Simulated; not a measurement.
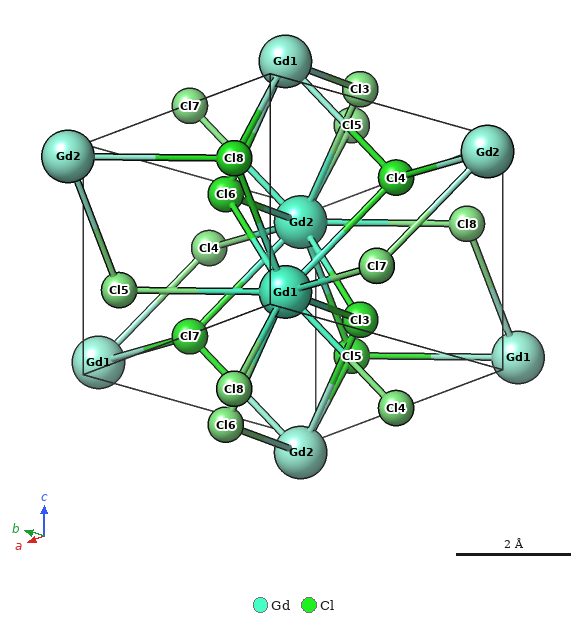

*The starting structure (ball-and-stick view of the cell of the calculation, seen at an oblique angle; neighbours outside the cell are drawn fainter; atoms are numbered from 1 in the order of the input).*

Near neighbours in the crystal (not all of them lie inside the picture): Gd has 9 Cl at 2.84 to 2.93 Å; Cl has 3 Gd at 2.84 to 2.93 Å.

**Geometry relaxation, with input and output: GdCl₃ (part 1 of 2)**

The run: geometry relaxation of GdCl₃ (P6₃/m, 8 atoms in the cell). Method and program: DFT, PBE, plane waves, PAW, Ueff = 6 eV on Gd f, spin-polarised.

The structure derives from an entry of the Crystallography Open Database. Figures and captions count atoms from 1; the log counts them from 0 in places.

## The program's output
```
Warning: basis.ecutwfc = 300 eV is below the records' recommended 420 eV, and the density's cutoff is lower with it unless basis.ecutrho_ratio is high enough to keep the records' density cutoff: compare with a run at a higher cutoff
Warning: basis.ecutrho_ratio = 4 (ecutrho = 1200 eV) is below the records' recommended 1680 eV
Gd: projections on atomic orbitals take those of the free atom [Kr 4d10] 4f7 5s2 5p6 5d1 6s2, of charge +0.00 (hamiltonian.pseudopotentials.projection_atoms); the dataset's partial waves leave at most 2.5e-4 of an orbital's norm unspanned inside its sphere
Cl: projections on atomic orbitals take those of the free atom [Ne] 3s2 3p5, of charge +0.00 (hamiltonian.pseudopotentials.projection_atoms); the dataset's partial waves leave at most 2.1e-7 of an orbital's norm unspanned inside its sphere
hamiltonian.hubbard.sites[].starting_ns: atoms 0, 1 take their starting occupation matrices from start.occupation_matrices, whose run converged (SHA-256 )
Engine: dft, x86_64-unknown-linux-gnu
Pseudopotentials: kind: paw
Pseudopotential: Gd, paw, valence charge 18, recommended cutoff 420 eV (normal), Gd.paw
Pseudopotential: Cl, paw, valence charge 7, recommended cutoff 420 eV (normal), Cl.paw
Functional definition: PBE
  parameter kappa = 0.804
  parameter beta = 0.06672455060314922
  exchange = pbe_x(kappa = kappa, mu = beta*pi^2/3)
  correlation = pbe_c(beta = beta)
Crystal: 8 atoms, lattice volume = 194.698 Å³
Basis set: ecut = 300 eV, 2315 PW (Γ), exchange–correlation on 90×90×48 points (8 copies of the dense FFT grid, shifted against one another)
Bands: 57, of which v1, the nominal top of the filled ones, is band 39 counted from 1 (38 counted from 0)
Symmetry: 12 space group operations
Space group: P63/m (ITA 176), of the structure as read, at distance tolerance 5.8e-5 Å
Magnetic group: BNS 176.143 (UNI 1373), of the structure as read, at distance tolerance 5.8e-5 Å
k-points: 16 of 96
Non-local potential: Gd, projectors of the file, l = 0: 3, l = 1: 2, l = 2: 2, l = 3: 3
Non-local potential: Cl, projectors of the file, l = 0: 2, l = 1: 2, l = 2: 2
PAW form: soft (Blöchl's): semilocal exchange-correlation on the pseudo side does not see the compensation charge
PAW one-centre angular grid: Gd, 590 points (default); XC on 64 Gauss nodes
PAW one-centre angular grid: Cl, 110 points (default); XC on 64 Gauss nodes
Initial density: superposition of atomic densities (chi_scale 0.1, normalization cell, long waves kept (reshape's long-wave potential 0.09 eV rms))
Starting moments: Σ|m| = 15.38 μB on 2 of 8 sites
Initial wavefunctions: pseudopotential atomic-orbital guess
Functional: x = pbe(κ = 0.804, μ = 0.2195149727645171), c = pbe(β = 0.06672455060314922)
SCF iter   1: F=—  HF=-25165.393997 eV  |F-HF|=—  |Δ(HF+E_count)|=         —  Δρ=4.20e-1 (↑1.62e-1 ↓4.20e-1)  dr2=8.72e2  dr2_m=3.86e1  M=3.682 μB ∫|m|=3.710 μB  β_m=0.30  ethr=3.10e-3  ⟨swp⟩=8.2  Hψ=7229  notcnv=0
preconditioner: auto → Kerker (q_TF=auto, 2.343 Å⁻¹)  [metal: Δε(μ)=0.003 eV  Ē_g=9.979 eV  σ=0.050 eV  W_gap=0.03  n_scr=44 (ndim 8)  ℏωp=21.9 eV  f_vac=0.075  D(μ)=20.28/eV (n_scr^D=268)]
spin=Collinear: Kerker preconditioning applied to the charge; magnetization (m = ρ↑ − ρ↓) channel mixes plain (no charge-response kernel on spin).
SCF iter   2: F=—  HF=-25251.075437 eV  |F-HF|=—  |Δ(HF+E_count)|=    8.57e1  Δρ=5.00e-1 (↑5.00e-1 ↓2.60e-1)  dr2=9.76e2  dr2_m=2.90e1  M=5.454 μB ∫|m|=5.454 μB  β_m=0.30  ethr=3.10e-3  ⟨swp⟩=12.2  Hψ=9196  notcnv=0  defer=282
SCF iter   3: F=—  HF=-25156.233031 eV  |F-HF|=—  |Δ(HF+E_count)|=    9.48e1  Δρ=2.42e-1 (↑1.73e-1 ↓2.42e-1)  dr2=9.04e0  dr2_m=7.63e1  M=14.000 μB ∫|m|=14.507 μB  β_m=1.00  ethr=3.10e-3  ⟨swp⟩=6.3  Hψ=6753  notcnv=0  defer=192
SCF iter   4: F=—  HF=-25137.707627 eV  |F-HF|=—  |Δ(HF+E_count)|=    1.85e1  Δρ=4.25e-2 (↑1.41e-2 ↓4.25e-2)  dr2=4.32e0  dr2_m=5.87e-1  M=14.000 μB ∫|m|=14.519 μB  β_m=1.00  ethr=3.10e-3  ⟨swp⟩=5.1  Hψ=5234  notcnv=0  defer=144
SCF iter   5: F=—  HF=-25148.389364 eV  |F-HF|=—  |Δ(HF+E_count)|=    1.07e1  Δρ=1.34e-2 (↑1.34e-2 ↓8.57e-3)  dr2=1.06e0  dr2_m=2.79e-2  M=14.000 μB ∫|m|=14.210 μB  β_m=0.30  ethr=3.10e-3  ⟨swp⟩=3.9  Hψ=5020  notcnv=0  defer=144
Mixer restart at iter 5: flushing history
spin-set hold released at iteration 5 (site moments contracting): the magnetisation degrees of freedom join the quasi-Newton model from the next iteration; the mixer history was flushed
SCF iter   6: F=—  HF=-25153.503715 eV  |F-HF|=—  |Δ(HF+E_count)|=    5.11e0  Δρ=4.22e-3 (↑4.22e-3 ↓4.05e-3)  dr2=2.45e-1  dr2_m=6.30e-3  M=14.000 μB ∫|m|=14.356 μB  β_m=0.59  ethr=1.36e-3  ⟨swp⟩=3.5  Hψ=4213  notcnv=0  defer=140
SCF iter   7: F=—  HF=-25158.651939 eV  |F-HF|=—  |Δ(HF+E_count)|=    5.15e0  Δρ=6.32e-3 (↑2.93e-3 ↓6.32e-3)  dr2=2.39e-1  dr2_m=6.70e-3  M=14.000 μB ∫|m|=14.336 μB  β_m=0.59  ethr=3.14e-4  ⟨swp⟩=2.9  Hψ=3913  notcnv=0  defer=140
Mixer restart at iter 7: flushing history
SCF iter   8: F=—  HF=-25158.558134 eV  |F-HF|=—  |Δ(HF+E_count)|=         —  Δρ=3.22e-3 (↑1.77e-3 ↓3.22e-3)  dr2=8.48e-2  dr2_m=8.19e-3  M=14.000 μB ∫|m|=14.328 μB  β_m=0.59  ethr=3.06e-4  ⟨swp⟩=3.7  Hψ=3457  notcnv=0  defer=140
SCF iter   9: F=—  HF=-25158.557372 eV  |F-HF|=—  |Δ(HF+E_count)|=   7.62e-4  Δρ=1.55e-3 (↑1.42e-3 ↓1.55e-3)  dr2=5.43e-2  dr2_m=2.28e-3  M=14.000 μB ∫|m|=14.322 μB  β_m=0.79  ethr=1.09e-4  ⟨swp⟩=2.0  Hψ=2546  notcnv=0  defer=140
SCF iter  10: F=—  HF=-25158.559239 eV  |F-HF|=—  |Δ(HF+E_count)|=   1.87e-3  Δρ=1.02e-3 (↑1.02e-3 ↓6.47e-4)  dr2=2.54e-2  dr2_m=1.81e-4  M=14.000 μB ∫|m|=14.321 μB  β_m=0.72  ethr=6.96e-5  ⟨swp⟩=2.5  Hψ=3223  notcnv=0  defer=140
SCF iter  11: F=—  HF=-25158.557806 eV  |F-HF|=—  |Δ(HF+E_count)|=   1.43e-3  Δρ=5.34e-4 (↑5.16e-4 ↓5.34e-4)  dr2=1.03e-2  dr2_m=1.76e-4  M=14.000 μB ∫|m|=14.318 μB  β_m=0.86  ethr=3.26e-5  ⟨swp⟩=2.0  Hψ=2169  notcnv=0  defer=140
SCF iter  12: F=—  HF=-25158.559724 eV  |F-HF|=—  |Δ(HF+E_count)|=   1.92e-3  Δρ=1.30e-4 (↑1.05e-4 ↓1.30e-4)  dr2=1.83e-4  dr2_m=1.48e-6  M=14.000 μB ∫|m|=14.318 μB  β_m=0.93  ethr=1.32e-5  ⟨swp⟩=2.0  Hψ=2313  notcnv=0  defer=140
SCF iter  13: F=—  HF=-25158.559893 eV  |F-HF|=—  |Δ(HF+E_count)|=   1.69e-4  Δρ=4.66e-5 (↑4.66e-5 ↓4.42e-5)  dr2=3.39e-5  dr2_m=1.94e-7  M=14.000 μB ∫|m|=14.318 μB  β_m=0.96  ethr=2.34e-7  ⟨swp⟩=2.0  Hψ=2379  notcnv=0  defer=140
SCF iter  14: F=—  HF=-25158.559935 eV  |F-HF|=—  |Δ(HF+E_count)|=   4.18e-5  Δρ=1.62e-5 (↑1.57e-5 ↓1.62e-5)  dr2=3.32e-6  dr2_m=3.16e-9  M=14.000 μB ∫|m|=14.318 μB  β_m=0.98  ethr=4.34e-8  ⟨swp⟩=2.0  Hψ=2974  notcnv=0  defer=140
iter 15 did not close the SCF: its close was put off until two iterations running show no level that it waits for move by more than its bar (scf_convergence_deferred on its scf_iter line)
SCF iter  15: F=-25158.559939 eV  HF=-25158.559939 eV  |F-HF|=1.21e-7  |Δ(HF+E_count)|=   3.98e-6  Δρ=2.78e-6 (↑2.54e-6 ↓2.78e-6)  dr2=4.97e-8  dr2_m=2.11e-10  M=14.000 μB ∫|m|=14.318 μB  β_m=0.99  ethr=1.28e-10  ⟨swp⟩=12.5  Hψ=10435  notcnv=0
iter 16 did not close the SCF: its close was put off until two iterations running show no level that it waits for move by more than its bar (scf_convergence_deferred on its scf_iter line)
SCF iter  16: F=-25158.559939 eV  HF=-25158.559939 eV  |F-HF|=3.60e-9  |Δ(HF+E_count)|=   1.35e-7  Δρ=8.34e-7 (↑6.45e-7 ↓8.34e-7)  dr2=3.78e-9  dr2_m=7.52e-11  M=14.000 μB ∫|m|=14.318 μB  β_m=1.00  ethr=6.37e-11  ⟨swp⟩=2.0  Hψ=5090  notcnv=0
SCF iter  17: F=-25158.559939 eV  HF=-25158.559939 eV  |F-HF|=2.91e-10  |Δ(HF+E_count)|=   5.02e-9  Δρ=1.63e-7 (↑1.61e-7 ↓1.63e-7)  dr2=2.53e-10  dr2_m=3.61e-13  M=14.000 μB ∫|m|=14.318 μB  ethr=4.85e-12  ⟨swp⟩=1.0  Hψ=4895  notcnv=0
SCF 1 converged in 17 iterations: F = -25158.559939 eV  dr2 = 2.53e-10
  greatest PAW one-centre occupation: 1.001 electrons in one spin orbital (limit 2), on the Gd atom at site 1 (counted from 0), in its partial waves of l = 0
relax step   1: F+E_penalty+E_count = -25158.55993927 eV  Δ(F+E_penalty+E_count) = +0.000e0 eV  max|allowed force component| = 4.568e-2 eV/Å  Δτ_max = 0.0000 Å  P = +0.897 GPa  Ω = 194.698 Å³  fix = [volume]  reactions: volume +0.897 GPa  (17 SCF iters, dr2 threshold 1.00e-7 eV, accepted)
Initial density: handed on by an earlier stage of this run
Starting moments: Σ|m| = 15.38 μB on 2 of 8 sites; this step starts from the density that it was given
Initial wavefunctions: those handed on with the density
iter 1 solved again at ethr=1.30e-6 eV; its pass at ethr=3.10e-3 eV (dr2=1.02e-3 eV) is discarded
SCF iter   1: F=—  HF=-25158.560331 eV  |F-HF|=—  |Δ(HF+E_count)|=         —  Δρ=3.83e-4 (↑3.83e-4 ↓3.63e-4)  dr2=9.85e-4  dr2_m=4.07e-5  M=14.000 μB ∫|m|=14.317 μB  β_m=0.30  ethr=1.30e-6  ⟨swp⟩=2.5  Hψ=7381  notcnv=0
preconditioner: auto → Resta (q_TF=auto, 2.343 Å⁻¹)  ε∞=4.1  [insulator: Δε(μ)=4.052 eV  Ē_g=12.933 eV  σ=0.050 eV  W_gap=1.00  n_scr=44 (ndim 8)  ℏωp=22.9 eV  f_vac=0.097  D(μ)=0.00/eV (n_scr^D=0)  ε∞_Penn≈4.1]
spin=Collinear: Resta preconditioning applied to the charge; magnetization (m = ρ↑ − ρ↓) channel mixes plain (no charge-response kernel on spin).
SCF iter   2: F=—  HF=-25158.560175 eV  |F-HF|=—  |Δ(HF+E_count)|=   1.55e-4  Δρ=2.61e-4 (↑2.61e-4 ↓2.48e-4)  dr2=4.44e-4  dr2_m=2.15e-5  M=14.000 μB ∫|m|=14.316 μB  β_m=0.60  ethr=1.26e-6  ⟨swp⟩=1.3  Hψ=2004  notcnv=0
SCF iter   3: F=—  HF=-25158.560079 eV  |F-HF|=—  |Δ(HF+E_count)|=   9.67e-5  Δρ=4.72e-5 (↑4.32e-5 ↓4.72e-5)  dr2=1.79e-5  dr2_m=4.15e-7  M=14.000 μB ∫|m|=14.316 μB  β_m=0.79  ethr=5.69e-7  ⟨swp⟩=2.0  Hψ=2400  notcnv=0
SCF iter   4: F=—  HF=-25158.560079 eV  |F-HF|=—  |Δ(HF+E_count)|=   1.76e-7  Δρ=1.75e-5 (↑1.75e-5 ↓1.22e-5)  dr2=3.27e-6  dr2_m=3.36e-8  M=14.000 μB ∫|m|=14.316 μB  β_m=0.72  ethr=2.30e-8  ⟨swp⟩=2.1  Hψ=2875  notcnv=0
SCF iter   5: F=—  HF=-25158.560078 eV  |F-HF|=—  |Δ(HF+E_count)|=   6.77e-7  Δρ=6.23e-6 (↑6.23e-6 ↓6.15e-6)  dr2=4.77e-7  dr2_m=9.32e-9  M=14.000 μB ∫|m|=14.316 μB  β_m=0.86  ethr=4.19e-9  ⟨swp⟩=2.6  Hψ=3153  notcnv=0
SCF iter   6: F=—  HF=-25158.560078 eV  |F-HF|=—  |Δ(HF+E_count)|=   1.48e-7  Δρ=1.90e-6 (↑1.90e-6 ↓1.67e-6)  dr2=5.26e-8  dr2_m=2.57e-10  M=14.000 μB ∫|m|=14.316 μB  β_m=0.93  ethr=6.12e-10  ⟨swp⟩=2.1  Hψ=2604  notcnv=0
SCF iter   7: F=—  HF=-25158.560078 eV  |F-HF|=—  |Δ(HF+E_count)|=   2.75e-8  Δρ=6.08e-7 (↑5.84e-7 ↓6.08e-7)  dr2=4.25e-9  dr2_m=1.30e-11  M=14.000 μB ∫|m|=14.316 μB  β_m=0.93  ethr=6.74e-11  ⟨swp⟩=2.3  Hψ=5101  notcnv=0
Mixer restart at iter 7: flushing history
SCF iter   8: F=—  HF=-25158.560078 eV  |F-HF|=—  |Δ(HF+E_count)|=         —  Δρ=4.88e-7 (↑4.69e-7 ↓4.88e-7)  dr2=2.49e-9  dr2_m=4.96e-12  M=14.000 μB ∫|m|=14.316 μB  β_m=0.93  ethr=5.45e-12  ⟨swp⟩=1.0  Hψ=1824  notcnv=0
SCF iter   9: F=-25158.560078 eV  HF=-25158.560078 eV  |F-HF|=1.33e-9  |Δ(HF+E_count)|=   1.40e-7  Δρ=3.24e-7 (↑1.86e-7 ↓3.24e-7)  dr2=7.34e-10  dr2_m=3.45e-11  M=14.000 μB ∫|m|=14.316 μB  ethr=3.19e-12  ⟨swp⟩=2.6  Hψ=3241  notcnv=0
SCF 2 converged in 9 iterations: F = -25158.560078 eV  dr2 = 7.34e-10
relax step   2: F+E_penalty+E_count = -25158.56007829 eV  Δ(F+E_penalty+E_count) = -1.390e-4 eV  max|allowed force component| = 4.390e-2 eV/Å  Δτ_max = 0.0153 Å  P = +1.251 GPa  Ω = 194.698 Å³  energy of the carried Pulay correction = +3.567e-15 eV  fix = [volume]  reactions: volume +1.251 GPa  (9 SCF iters, dr2 threshold 1.30e-7 eV, accepted)
iter 1 solved again at ethr=3.39e-7 eV; its pass at ethr=3.10e-3 eV (dr2=2.64e-4 eV) is discarded
SCF iter   1: F=—  HF=-25158.561161 eV  |F-HF|=—  |Δ(HF+E_count)|=         —  Δρ=1.78e-4 (↑1.78e-4 ↓1.61e-4)  dr2=2.53e-4  dr2_m=4.87e-7  M=14.000 μB ∫|m|=14.316 μB  β_m=0.30  ethr=3.39e-7  ⟨swp⟩=2.6  Hψ=7305  notcnv=0
preconditioner: auto → Resta (q_TF=auto, 2.343 Å⁻¹)  ε∞=4.1  [insulator: Δε(μ)=4.045 eV  Ē_g=12.926 eV  σ=0.050 eV  W_gap=1.00  n_scr=44 (ndim 8)  ℏωp=22.9 eV  f_vac=0.096  D(μ)=0.00/eV (n_scr^D=0)  ε∞_Penn≈4.1]
spin=Collinear: Resta preconditioning applied to the charge; magnetization (m = ρ↑ − ρ↓) channel mixes plain (no charge-response kernel on spin).
SCF iter   2: F=—  HF=-25158.561119 eV  |F-HF|=—  |Δ(HF+E_count)|=   4.25e-5  Δρ=1.20e-4 (↑1.20e-4 ↓1.08e-4)  dr2=1.12e-4  dr2_m=2.81e-7  M=14.000 μB ∫|m|=14.316 μB  β_m=0.59  ethr=3.24e-7  ⟨swp⟩=1.1  Hψ=1878  notcnv=0
SCF iter   3: F=—  HF=-25158.561093 eV  |F-HF|=—  |Δ(HF+E_count)|=   2.63e-5  Δρ=2.31e-5 (↑2.17e-5 ↓2.31e-5)  dr2=4.48e-6  dr2_m=1.69e-8  M=14.000 μB ∫|m|=14.317 μB  β_m=0.79  ethr=1.44e-7  ⟨swp⟩=2.0  Hψ=2400  notcnv=0
SCF iter   4: F=—  HF=-25158.561093 eV  |F-HF|=—  |Δ(HF+E_count)|=   2.69e-7  Δρ=8.77e-6 (↑8.77e-6 ↓6.59e-6)  dr2=9.05e-7  dr2_m=8.33e-9  M=14.000 μB ∫|m|=14.317 μB  β_m=0.71  ethr=5.74e-9  ⟨swp⟩=2.0  Hψ=2850  notcnv=0
SCF iter   5: F=—  HF=-25158.561093 eV  |F-HF|=—  |Δ(HF+E_count)|=   1.96e-7  Δρ=3.29e-6 (↑3.10e-6 ↓3.29e-6)  dr2=1.24e-7  dr2_m=9.59e-10  M=14.000 μB ∫|m|=14.317 μB  β_m=0.86  ethr=1.16e-9  ⟨swp⟩=2.4  Hψ=2811  notcnv=0
SCF iter   6: F=—  HF=-25158.561093 eV  |F-HF|=—  |Δ(HF+E_count)|=   3.51e-8  Δρ=1.21e-6 (↑1.21e-6 ↓1.14e-6)  dr2=1.83e-8  dr2_m=6.20e-11  M=14.000 μB ∫|m|=14.317 μB  β_m=0.93  ethr=1.58e-10  ⟨swp⟩=2.0  Hψ=2624  notcnv=0
SCF iter   7: F=-25158.561093 eV  HF=-25158.561093 eV  |F-HF|=1.03e-9  |Δ(HF+E_count)|=   6.74e-9  Δρ=3.61e-7 (↑3.61e-7 ↓3.50e-7)  dr2=1.47e-9  dr2_m=5.46e-12  M=14.000 μB ∫|m|=14.317 μB  ethr=2.35e-11  ⟨swp⟩=1.7  Hψ=4795  notcnv=0
SCF 3 converged in 7 iterations: F = -25158.561093 eV  dr2 = 1.47e-9
relax step   3: F+E_penalty+E_count = -25158.56109265 eV  Δ(F+E_penalty+E_count) = -1.014e-3 eV  max|allowed force component| = 3.293e-3 eV/Å  Δτ_max = 0.0075 Å  P = +1.084 GPa  Ω = 194.698 Å³  fix = [volume]  reactions: volume +1.084 GPa  (7 SCF iters, dr2 threshold 1.20e-7 eV, accepted)
Initial wavefunctions: pseudopotential atomic-orbital guess (no wavefunctions were taken with the density)
iter 1 solved again at ethr=5.99e-8 eV; its pass at ethr=3.10e-3 eV (dr2=4.67e-5 eV) is discarded
SCF iter   1: F=—  HF=-25158.560942 eV  |F-HF|=—  |Δ(HF+E_count)|=         —  Δρ=1.17e-5 (↑1.17e-5 ↓8.38e-6)  dr2=6.43e-8  dr2_m=1.02e-7  M=14.000 μB ∫|m|=14.317 μB  β_m=0.30  ethr=5.99e-8  ⟨swp⟩=3.9  Hψ=12817  notcnv=0
preconditioner: auto → Resta (q_TF=auto, 2.343 Å⁻¹)  ε∞=4.1  [insulator: Δε(μ)=4.044 eV  Ē_g=12.925 eV  σ=0.050 eV  W_gap=1.00  n_scr=44 (ndim 8)  ℏωp=22.9 eV  f_vac=0.096  D(μ)=0.00/eV (n_scr^D=0)  ε∞_Penn≈4.1]
spin=Collinear: Resta preconditioning applied to the charge; magnetization (m = ρ↑ − ρ↓) channel mixes plain (no charge-response kernel on spin).
SCF iter   2: F=—  HF=-25158.560943 eV  |F-HF|=—  |Δ(HF+E_count)|=   1.42e-6  Δρ=8.33e-6 (↑8.33e-6 ↓6.18e-6)  dr2=3.06e-8  dr2_m=5.51e-8  M=14.000 μB ∫|m|=14.317 μB  β_m=0.65  ethr=8.24e-11  ⟨swp⟩=2.5  Hψ=3024  notcnv=0
SCF iter   3: F=—  HF=-25158.560945 eV  |F-HF|=—  |Δ(HF+E_count)|=   1.52e-6  Δρ=7.15e-7 (↑3.55e-7 ↓7.15e-7)  dr2=3.70e-10  dr2_m=3.72e-10  M=14.000 μB ∫|m|=14.317 μB  β_m=0.71  ethr=3.92e-11  ⟨swp⟩=2.0  Hψ=3072  notcnv=0
SCF iter   4: F=—  HF=-25158.560945 eV  |F-HF|=—  |Δ(HF+E_count)|=  9.53e-10  Δρ=2.14e-7 (↑1.00e-7 ↓2.14e-7)  dr2=7.00e-11  dr2_m=2.59e-11  M=14.000 μB ∫|m|=14.317 μB  β_m=0.82  ethr=1.00e-12  ⟨swp⟩=2.2  Hψ=2648  notcnv=0
SCF iter   5: F=—  HF=-25158.560945 eV  |F-HF|=—  |Δ(HF+E_count)|=  9.09e-11  Δρ=2.51e-8 (↑2.51e-8 ↓2.19e-8)  dr2=7.43e-12  dr2_m=8.84e-14  M=14.000 μB ∫|m|=14.317 μB  β_m=0.91  ethr=1.00e-12  ⟨swp⟩=1.0  Hψ=1824  notcnv=0
SCF iter   6: F=—  HF=-25158.560945 eV  |F-HF|=—  |Δ(HF+E_count)|=  3.64e-12  Δρ=1.09e-8 (↑1.09e-8 ↓9.41e-9)  dr2=1.85e-12  dr2_m=9.27e-15  M=14.000 μB ∫|m|=14.317 μB  β_m=0.95  ethr=1.00e-12  ⟨swp⟩=1.0  Hψ=1824  notcnv=0
SCF iter   7: F=—  HF=-25158.560945 eV  |F-HF|=—  |Δ(HF+E_count)|=    0.00e0  Δρ=5.27e-9 (↑5.27e-9 ↓4.56e-9)  dr2=4.04e-13  dr2_m=6.69e-16  M=14.000 μB ∫|m|=14.317 μB  β_m=0.95  ethr=1.00e-12  ⟨swp⟩=1.9  Hψ=4056  notcnv=0
Mixer restart at iter 7: flushing history
SCF iter   8: F=—  HF=-25158.560945 eV  |F-HF|=—  |Δ(HF+E_count)|=         —  Δρ=5.67e-9 (↑5.67e-9 ↓5.28e-9)  dr2=6.52e-13  dr2_m=1.69e-15  M=14.000 μB ∫|m|=14.317 μB  β_m=0.95  ethr=1.00e-12  ⟨swp⟩=1.0  Hψ=1824  notcnv=0
SCF iter   9: F=-25158.560945 eV  HF=-25158.560945 eV  |F-HF|=7.64e-11  |Δ(HF+E_count)|=   3.43e-8  Δρ=1.24e-7 (↑3.10e-9 ↓1.24e-7)  dr2=4.20e-11  dr2_m=6.75e-12  M=14.000 μB ∫|m|=14.317 μB  ethr=1.00e-12  ⟨swp⟩=2.5  Hψ=2901  notcnv=0
SCF 4 converged in 9 iterations: F = -25158.560945 eV  dr2 = 4.20e-11
relax step   4: F+E_penalty+E_count = -25158.56094476 eV  Δ(F+E_penalty+E_count) = +1.479e-4 eV  max|allowed force component| = 3.292e-3 eV/Å  Δτ_max = 0.0000 Å  P = +1.083 GPa  Ω = 194.698 Å³  fix = [volume]  reactions: volume +1.083 GPa  stress off target by 6.86e-2 GPa on what of the cell is left free  SCF on the basis re-selected at this cell (its energy is not comparable with the rows above)  (9 SCF iters)
```

The run behind this (8 atoms in its input) took 23 s of wall time on 4 threads of Intel Xeon Platinum 8259CL (Skylake/Cascade Lake), with a peak memory of 0.72 GiB. The command was `dft run input.yaml --threads 4 --pin off --max-ram 10240MiB --backend cpu --events-out ev --progress --plain --runs-dir out`. The host was shared with other jobs. The program was a development build.
